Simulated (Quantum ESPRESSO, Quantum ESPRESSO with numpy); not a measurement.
# ZrO2: band edges, effective masses and transport, part 8 of 8

Wanted: the gap, valleys, effective masses and constant-relaxation-time transport of ZrO2.

Quantum ESPRESSO 7.5; DFT PBEsol, scalar-relativistic, plane waves, GBRV ultrasoft pseudopotentials.

So far. Step 6 (Bands along a path): On this path the gap is indirect, 4.15 eV, with the valence top between Y and Γ and the conduction bottom at Γ. The least direct gap is 4.32 eV. Step 9 (Effective masses): The refined gap is 4.146 eV, 31 meV under the value on the ground-state mesh, which misses an extremum.

## 10. Transport from the interpolated bands

Boltzmann transport with one relaxation time: doping only moves the chemical potential, and τ drops out of the Seebeck and Hall coefficients.

This step: DFT PBEsol, scalar-relativistic, plane waves, GBRV ultrasoft pseudopotentials (Quantum ESPRESSO with numpy post-processing).

Numbers from this step:

| Quantity | Value |
| --- | --- |
| hole density-of-states mass at 300 K | 4.33 m_e, all valleys |
| electron density-of-states mass at 300 K | 2.82 m_e, all valleys; rough where light |
| gap used | 4.146 eV |

Rigid bands, constant relaxation time; rows that the mesh does not resolve are left out. Transport, by row, the first 40 of 48 rows:

| T (K) | doping (cm^-3, + holes) | mu - E_VBM (eV) | S x (uV/K) | S y (uV/K) | S z (uV/K) | sigma/tau x (1/(Ω m s)) | sigma/tau y (1/(Ω m s)) | sigma/tau z (1/(Ω m s)) | kappa_e/tau x (W/(m K s)) | kappa_e/tau y (W/(m K s)) | kappa_e/tau z (W/(m K s)) | S² sigma/tau x (W/(m K² s)) | S² sigma/tau y (W/(m K² s)) | S² sigma/tau z (W/(m K² s)) | R_H, B along z (cm³/C) | Lorenz number (1e-8 V²/K²) | conductivity mass (m_e) | minority/majority carriers | mean S with tau ~ 1/DOS (uV/K) |
| --- | --- | --- | --- | --- | --- | --- | --- | --- | --- | --- | --- | --- | --- | --- | --- | --- | --- | --- | --- |
| 300 | -1.00e21 | 4.223 | -182.7 | -237.4 | -129 | 8.93e18 | 6.66e18 | 1.02e19 | 5.60e13 | 4.41e13 | 5.98e13 | 2.98e11 | 3.75e11 | 1.69e11 | -0.00405 | 2.07 | 3.28 | 2.60e-72 | -46 |
| 300 | -3.00e20 | 4.18 | -244 | -315.3 | -193.9 | 2.90e18 | 1.79e18 | 3.98e18 | 2.35e13 | 1.66e13 | 2.37e13 | 1.73e11 | 1.78e11 | 1.50e11 | -0.0136 | 2.45 | 2.93 | 4.50e-71 | -85.4 |
| 300 | -1.00e20 | 4.146 | -307.6 | -383.8 | -268.5 | 1.04e18 | 5.80e17 | 1.49e18 | 9.28e12 | 6.43e12 | 8.96e12 | 9.84e10 | 8.55e10 | 1.07e11 | -0.0437 | 2.65 | 2.72 | 5.10e-70 | -157 |
| 300 | -3.00e19 | 4.112 | -395.4 | -472.8 | -363 | 3.26e17 | 1.74e17 | 4.68e17 | 2.99e12 | 2.06e12 | 2.83e12 | 5.09e10 | 3.88e10 | 6.17e10 | -0.152 | 2.71 | 2.62 | 6.20e-69 | -251.2 |
| 300 | -1.00e19 | 4.083 | -484.7 | -562.4 | -454.7 | 1.10e17 | 5.79e16 | 1.58e17 | 1.02e12 | 7.00e11 | 9.58e11 | 2.59e10 | 1.83e10 | 3.28e10 | -0.464 | 2.73 | 2.59 | 5.80e-68 | -343 |
| 300 | -3.00e18 | 4.052 | -586.6 | -664.3 | -557.4 | 3.33e16 | 1.74e16 | 4.78e16 | 3.07e11 | 2.12e11 | 2.89e11 | 1.15e10 | 7.67e9 | 1.48e10 | -1.55 | 2.73 | 2.58 | 6.50e-67 | -445.7 |
| 300 | -1.00e18 | 4.023 | -680.7 | -758.4 | -651.7 | 1.11e16 | 5.79e15 | 1.60e16 | 1.03e11 | 7.07e10 | 9.65e10 | 5.15e9 | 3.33e9 | 6.77e9 | -4.67 | 2.74 | 2.57 | 5.90e-66 | -540 |
| 300 | -1.00e17 | 3.963 | -878.9 | -956.6 | -850 | 1.11e15 | 5.79e14 | 1.60e15 | 1.03e10 | 7.07e9 | 9.66e9 | 8.59e8 | 5.30e8 | 1.15e9 | -46.8 | 2.74 | 2.57 | 5.90e-64 | -738.3 |
| 300 | 1.00e17 | 0.1996 | 889.1 | 839.7 | 864.6 | 9.10e14 | 3.03e15 | 9.71e14 | 6.85e9 | 1.53e10 | 5.21e9 | 7.20e8 | 2.14e9 | 7.26e8 | 52.7 | 1.85 | 1.72 | 5.90e-64 | 799.8 |
| 300 | 1.00e18 | 0.1401 | 690.8 | 641.3 | 666.2 | 9.10e15 | 3.03e16 | 9.71e15 | 6.85e10 | 1.53e11 | 5.22e10 | 4.34e9 | 1.25e10 | 4.31e9 | 5.27 | 1.85 | 1.72 | 5.90e-66 | 601.4 |
| 300 | 3.00e18 | 0.1116 | 596.3 | 546.7 | 571.6 | 2.73e16 | 9.09e16 | 2.92e16 | 2.06e11 | 4.58e11 | 1.57e11 | 9.72e9 | 2.72e10 | 9.52e9 | 1.75 | 1.85 | 1.72 | 6.50e-67 | 507 |
| 300 | 1.00e19 | 0.0801 | 493.1 | 443.3 | 468 | 9.12e16 | 3.02e17 | 9.73e16 | 6.86e11 | 1.53e12 | 5.23e11 | 2.22e10 | 5.94e10 | 2.13e10 | 0.525 | 1.86 | 1.72 | 5.80e-68 | 403.8 |
| 300 | 3.00e19 | 0.0506 | 400 | 349.6 | 373.9 | 2.75e17 | 9.02e17 | 2.93e17 | 2.07e12 | 4.60e12 | 1.58e12 | 4.40e10 | 1.10e11 | 4.09e10 | 0.174 | 1.87 | 1.73 | 6.20e-69 | 310.8 |
| 300 | 1.00e20 | 0.0159 | 301.2 | 249.2 | 272.2 | 9.33e17 | 2.95e18 | 9.84e17 | 6.97e12 | 1.55e13 | 5.35e12 | 8.46e10 | 1.83e11 | 7.29e10 | 0.0516 | 1.9 | 1.74 | 4.80e-70 | 212.4 |
| 300 | 3.00e20 | -0.0224 | 216.6 | 163.8 | 183.1 | 2.97e18 | 8.37e18 | 2.99e18 | 2.20e13 | 4.75e13 | 1.67e13 | 1.40e11 | 2.25e11 | 1.00e11 | 0.0166 | 2.01 | 1.77 | 3.60e-71 | 129.3 |
| 300 | 1.00e21 | -0.0836 | 137.3 | 93.2 | 100.1 | 1.15e19 | 2.35e19 | 9.54e18 | 8.89e13 | 1.61e14 | 5.87e13 | 2.18e11 | 2.04e11 | 9.55e10 | 0.0046 | 2.31 | 1.9 | 1.00e-72 | 46.6 |
| 600 | -1.00e21 | 4.174 | -243.3 | -291.6 | -209.5 | 8.00e18 | 8.19e18 | 7.34e18 | 6.65e13 | 7.36e13 | 6.60e13 | 4.73e11 | 6.97e11 | 3.22e11 | -0.00339 | 1.46 | 3.59 | 5.70e-36 | -150.4 |
| 600 | -3.00e20 | 4.105 | -340.9 | -394.8 | -302.5 | 2.47e18 | 2.38e18 | 2.43e18 | 2.18e13 | 2.25e13 | 2.18e13 | 2.87e11 | 3.70e11 | 2.23e11 | -0.0116 | 1.51 | 3.48 | 7.30e-35 | -225 |
| 600 | -1.00e20 | 4.046 | -432.7 | -488.9 | -393.1 | 8.34e17 | 7.83e17 | 8.40e17 | 7.55e12 | 7.59e12 | 7.54e12 | 1.56e11 | 1.87e11 | 1.30e11 | -0.035 | 1.54 | 3.44 | 6.90e-34 | -310.2 |
| 600 | -3.00e19 | 3.983 | -535.3 | -592.3 | -495.3 | 2.52e17 | 2.34e17 | 2.56e17 | 2.30e12 | 2.29e12 | 2.29e12 | 7.21e10 | 8.21e10 | 6.27e10 | -0.117 | 1.55 | 3.42 | 7.80e-33 | -410.5 |
| 600 | -1.00e19 | 3.926 | -629.6 | -686.9 | -589.5 | 8.40e16 | 7.79e16 | 8.55e16 | 7.71e11 | 7.65e11 | 7.67e11 | 3.33e10 | 3.68e10 | 2.97e10 | -0.351 | 1.55 | 3.42 | 7.00e-32 | -504.2 |
| 600 | -3.00e18 | 3.863 | -733.2 | -790.6 | -693.1 | 2.52e16 | 2.34e16 | 2.57e16 | 2.32e11 | 2.30e11 | 2.31e11 | 1.35e10 | 1.46e10 | 1.23e10 | -1.17 | 1.55 | 3.42 | 7.80e-31 | -607.6 |
| 600 | -1.00e18 | 3.806 | -827.8 | -885.3 | -787.7 | 8.40e15 | 7.79e15 | 8.57e15 | 7.72e10 | 7.65e10 | 7.69e10 | 5.76e9 | 6.10e9 | 5.32e9 | -3.51 | 1.55 | 3.41 | 7.00e-30 | -702.1 |
| 600 | -1.00e17 | 3.687 | -1026 | -1084 | -986.1 | 8.40e14 | 7.79e14 | 8.57e14 | 7.73e9 | 7.65e9 | 7.69e9 | 8.85e8 | 9.15e8 | 8.33e8 | -35.2 | 1.55 | 3.41 | 7.00e-28 | -900.5 |
| 600 | 1.00e17 | 0.4547 | 1011 | 945.8 | 957.3 | 1.10e15 | 2.24e15 | 8.31e14 | 1.39e10 | 2.26e10 | 8.34e9 | 1.12e9 | 2.00e9 | 7.61e8 | 43.5 | 1.8 | 2.03 | 7.00e-28 | 886.9 |
| 600 | 1.00e18 | 0.3357 | 812.5 | 747.4 | 758.9 | 1.10e16 | 2.24e16 | 8.31e15 | 1.39e11 | 2.26e11 | 8.34e10 | 7.24e9 | 1.25e10 | 4.78e9 | 4.35 | 1.8 | 2.03 | 7.00e-30 | 688.5 |
| 600 | 3.00e18 | 0.2788 | 717.9 | 652.8 | 664.2 | 3.29e16 | 6.71e16 | 2.49e16 | 4.17e11 | 6.79e11 | 2.50e11 | 1.70e10 | 2.86e10 | 1.10e10 | 1.45 | 1.8 | 2.03 | 7.80e-31 | 593.9 |
| 600 | 1.00e19 | 0.2164 | 614.3 | 549.3 | 560.6 | 1.10e17 | 2.23e17 | 8.30e16 | 1.39e12 | 2.26e12 | 8.34e11 | 4.14e10 | 6.74e10 | 2.61e10 | 0.435 | 1.8 | 2.03 | 7.00e-32 | 490.2 |
| 600 | 3.00e19 | 0.159 | 519.9 | 455.1 | 466.2 | 3.30e17 | 6.67e17 | 2.49e17 | 4.17e12 | 6.77e12 | 2.50e12 | 8.92e10 | 1.38e11 | 5.40e10 | 0.145 | 1.8 | 2.04 | 7.70e-33 | 396 |
| 600 | 1.00e20 | 0.0949 | 417.3 | 353.2 | 363.6 | 1.11e18 | 2.20e18 | 8.23e17 | 1.39e13 | 2.24e13 | 8.33e12 | 1.93e11 | 2.74e11 | 1.09e11 | 0.0431 | 1.8 | 2.05 | 6.70e-34 | 293.5 |
| 600 | 3.00e20 | 0.0331 | 325.5 | 263.6 | 272.2 | 3.37e18 | 6.36e18 | 2.42e18 | 4.14e13 | 6.60e13 | 2.49e13 | 3.57e11 | 4.42e11 | 1.79e11 | 0.0141 | 1.82 | 2.09 | 6.70e-35 | 202.3 |
| 600 | 1.00e21 | -0.0445 | 230.7 | 176 | 179.7 | 1.16e19 | 1.91e19 | 7.47e18 | 1.34e14 | 2.03e14 | 8.05e13 | 6.18e11 | 5.90e11 | 2.41e11 | 0.00401 | 1.82 | 2.22 | 4.50e-36 | 109.5 |
| 900 | -1.00e21 | 4.112 | -274.3 | -310.1 | -254.3 | 6.98e18 | 8.52e18 | 5.85e18 | 7.21e13 | 8.24e13 | 6.97e13 | 5.25e11 | 8.20e11 | 3.79e11 | -0.0023 | 1.17 | 3.96 | 1.40e-23 | -217.2 |
| 900 | -3.00e20 | 4.012 | -376.9 | -415 | -354.2 | 2.14e18 | 2.53e18 | 1.85e18 | 2.21e13 | 2.47e13 | 2.16e13 | 3.04e11 | 4.35e11 | 2.32e11 | -0.00808 | 1.17 | 3.89 | 1.70e-22 | -307.7 |
| 900 | -1.00e20 | 3.925 | -471.2 | -510 | -447.6 | 7.18e17 | 8.40e17 | 6.26e17 | 7.41e12 | 8.23e12 | 7.29e12 | 1.59e11 | 2.18e11 | 1.25e11 | -0.0246 | 1.17 | 3.87 | 1.50e-21 | -398.1 |
| 900 | -3.00e19 | 3.831 | -574.7 | -613.9 | -550.9 | 2.16e17 | 2.52e17 | 1.89e17 | 2.23e12 | 2.47e12 | 2.20e12 | 7.13e10 | 9.48e10 | 5.73e10 | -0.0824 | 1.17 | 3.86 | 1.70e-20 | -500.3 |
| 900 | -1.00e19 | 3.746 | -669.4 | -708.6 | -645.4 | 7.20e16 | 8.38e16 | 6.31e16 | 7.44e11 | 8.23e11 | 7.33e11 | 3.22e10 | 4.21e10 | 2.63e10 | -0.247 | 1.17 | 3.86 | 1.50e-19 | -594.6 |
| 900 | -3.00e18 | 3.652 | -773.1 | -812.3 | -749.1 | 2.16e16 | 2.51e16 | 1.89e16 | 2.23e11 | 2.47e11 | 2.20e11 | 1.29e10 | 1.66e10 | 1.06e10 | -0.825 | 1.17 | 3.86 | 1.70e-18 | -698.2 |
| 900 | -1.00e18 | 3.567 | -867.7 | -907 | -843.8 | 7.20e15 | 8.38e15 | 6.31e15 | 7.44e10 | 8.23e10 | 7.33e10 | 5.42e9 | 6.89e9 | 4.49e9 | -2.48 | 1.17 | 3.86 | 1.50e-17 | -792.8 |
| 900 | -1.00e17 | 3.389 | -1066 | -1105 | -1042 | 7.20e14 | 8.38e14 | 6.31e14 | 7.44e9 | 8.23e9 | 7.33e9 | 8.18e8 | 1.02e9 | 6.86e8 | -24.8 | 1.17 | 3.86 | 1.50e-15 | -991.2 |

Mean of the diagonal. Table of Seebeck coefficient by p-type doping:

| p-type doping (cm^-3) | 300 K (μV/K) | 600 K (μV/K) | 900 K (μV/K) |
| --- | --- | --- | --- |
| 1.0e17 | 864 | 971 | 1031 |
| 1.0e18 | 666 | 773 | 833 |
| 3.0e18 | 572 | 678 | 738 |
| 1.0e19 | 468 | 575 | 635 |
| 3.0e19 | 374 | 480 | 540 |
| 1.0e20 | 274 | 378 | 437 |
| 3.0e20 | 188 | 287 | 344 |
| 1.0e21 | 110 | 196 | 246 |

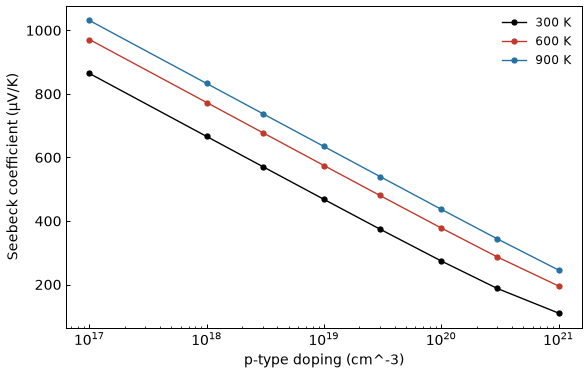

Seebeck coefficient, plotted against p-type doping.

The density of states has structure finer than the step of the table below, so its rows give means over 0.5 eV, whole bins alone (the curve runs from -1.5 to 5.62 eV). Peaks (eV: height): -1.26: 15.8, -0.38: 19.3, 4.50: 11.0, 4.94: 12.6.

Table of density of states by energy, zero at the valence-band maximum; means over each step:

| energy (eV) | density of states (states/eV/cell) |
| --- | --- |
| -1.0 | 11.7 |
| -0.5 | 14.0 |
| 0.0 | 2.15 |
| 0.5 | 0 |
| 1.0 | 0 |
| 1.5 | 0 |
| 2.0 | 0 |
| 2.5 | 0 |
| 3.0 | 0 |
| 3.5 | 0 |
| 4.0 | 0.424 |
| 4.5 | 8.97 |
| 5.0 | 8.58 |

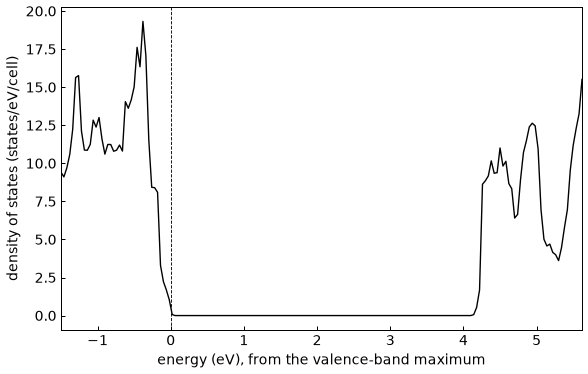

Density of states against energy.

Settings: bands on 6×12×8 points, 910 star functions (5 a point), sums on 33×77×48; no shift of the gap.

The thermal density-of-states mass of electrons, 2.8 mₑ, differs from 1.8 mₑ from the curvature and the valley count: higher valleys or non-parabolic bands add states within kT.

## 11. What came out

```json
{
  "gap": "4.146 eV, indirect",
  "valence-band maximum": "Γ–Y at 0.77",
  "conduction-band minimum": "Γ",
  "electron masses (mₑ)": "1.06, 1.47, 3.65",
  "hole masses (mₑ)": "1.26, 3.2, 4.4",
  "hole valleys": "2",
  "Seebeck coefficient at 300 K, n-type 1e19 cm⁻³ (x, y, z)": "-485, -562, -455 µV/K",
  "Seebeck coefficient at 300 K, p-type 1e19 cm⁻³ (x, y, z)": "493, 443, 468 µV/K"
}
```

In words: ZrO2 has an indirect gap of 4.15 eV at this level, from Γ–Y at 0.77 to Γ, with conductivity masses of 1.6 mₑ (from the curvature) for electrons and 2.3 mₑ for holes. The thermal electron mass at 300 K is 2.6 mₑ, far from the curvature value, so the band is not a simple parabola over kT or further valleys take part. The conduction valley is strongly anisotropic: its heaviest mass is 3.4 times its lightest. A second conduction valley lies only 0.095 eV higher and fills at high doping or temperature. At 1e20 cm⁻³ and 300 K the power factor over τ is larger for holes, by a factor of 1.2; equal relaxation times are assumed, which favours heavy bands. Between 1e17 and 1e18 cm⁻³ the Seebeck coefficient of holes falls by 198 µV/K, the (k/e) ln 10 = 198 µV/K a decade of a non-degenerate gas. At 300 K and 1e18 cm⁻³ the electrons give a Lorenz number of 2.74e-8 V²/K², against 1.86e-8 for one parabolic band: non-parabolic or further bands raise it, and so does an edge that the interpolation resolves poorly, so the value is rough. Semilocal functionals usually give gaps that are too small, and light masses that are too light along with them. Spin–orbit coupling is left out, which can shift and split bands of the heavier elements. Principal masses come from a fit over all directions and scatter against single directions by up to about 15 % where the bands are not parabolic.

Measured cost of this study's runs, whether or not they are used above (Quantum ESPRESSO's pw.x, PBEsol, ZrO2, 12 atoms, cutoff 45 Ry), all on 4 MPI ranks of Arm Neoverse V1, shared host:

| run | k-mesh | dense mesh | runs | wall time |
| --- | --- | --- | --- | --- |
| SCF | 4×6×4 | – | 2 | 79 s to 1.8 min each |
| cell relaxation | 4×6×4 | – | 1 | 17 min |
| states at fixed density | 6×12×8 | 6×12×8 | 1 | 2.9 min |
| bands at fixed density | – | – | 4 | 75 s to 4.3 min each |

Each time is that of one step. Some steps read the files of earlier runs, which need not all be listed here.

[Launcher and loader lines and one remark on files are left out of these logs.]

[Logs are printed without paths, hosts, clocks, repeated set-up lines and the standing remarks that a program may print on its own settings, such as how far it seeks lower states.]

[Hosts, paths, dates, database ids (printed as entryN), source tags and the programs' standing remarks are cut or masked in the printed files.]
